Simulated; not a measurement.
# BaAlGeH: electron bands

BaAlGeH (space group P3m1, No. 156), with a = 4.329 Å and c = 5.092 Å. The bands below were computed with PBEsol (a plane-wave cutoff of 420 eV and 9 × 9 × 6 k-points). Dots are the computed points. Zero is the top of the valence band.

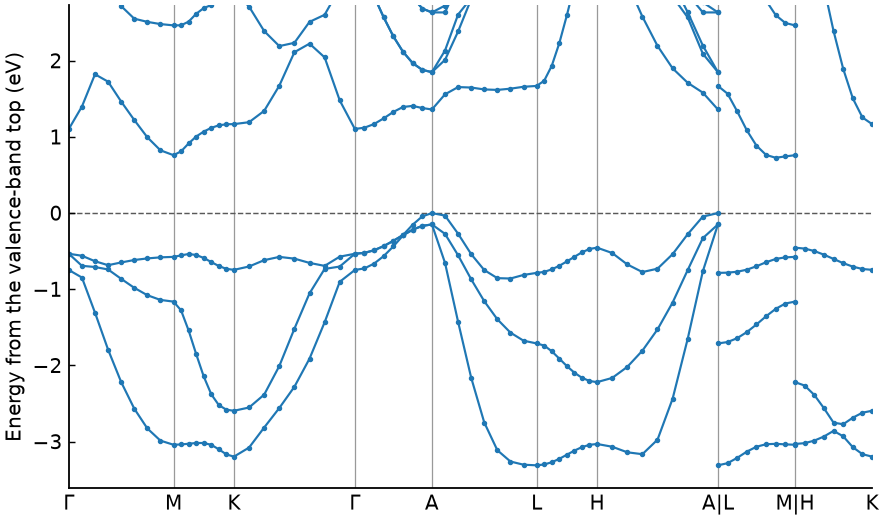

**Where on the path does the valence band peak?** At A.

**Where does the lowest empty state lie?** Between M and L (about 25 % of the way from M).

**Is the gap on this path direct, and how large is it?** Indirect, 0.73 eV; the smallest vertical gap is 1.32 eV.

PBEsol as a rule gives too small a gap, so the measured one is probably larger. Spin–orbit coupling isn't included.

Wall times of the underlying runs (PBEsol, BaAlGeH, 4 atoms, k-mesh 9×9×6, cutoff 420 eV), all on 2 threads of AMD EPYC 9R45 (Zen 5), shared host:

| run | dense mesh | wall time |
| --- | --- | --- |
| cell relaxation | – | 9.6 s |
| SCF, dense-mesh levels and bands, from a saved state | 18×18×12 | 11 s |
